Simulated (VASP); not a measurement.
# The crystal structure of ScGa₃

ScGa₃ in the cubic space group Pm3̄m, with a = 4.083 Å. The picture shows the structure after relaxing cell and atoms with r²SCAN in VASP.

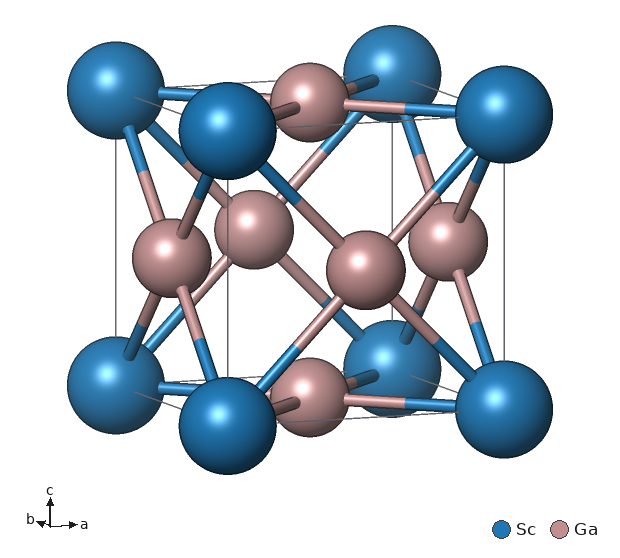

The frame is the conventional cell.

Around each Sc lie twelve Ga, at the corners of a regular cuboctahedron, 2.89 Å away. Each Ga has four Sc neighbours, 2.89 Å away, in a flat square.

With 1 formula unit in a cell of 68.1 Å³ the density is 6.20 g/cm³. The relaxed cell's volume is 0.9 % smaller than the measured one.

Measured cost: 57 s on 4 MPI ranks of Intel Xeon 6975P-C (Granite Rapids), shared host (VASP, cell relaxation, r2SCAN, ScGa3, 4 atoms, k-mesh 6×6×6, cutoff 520 eV).
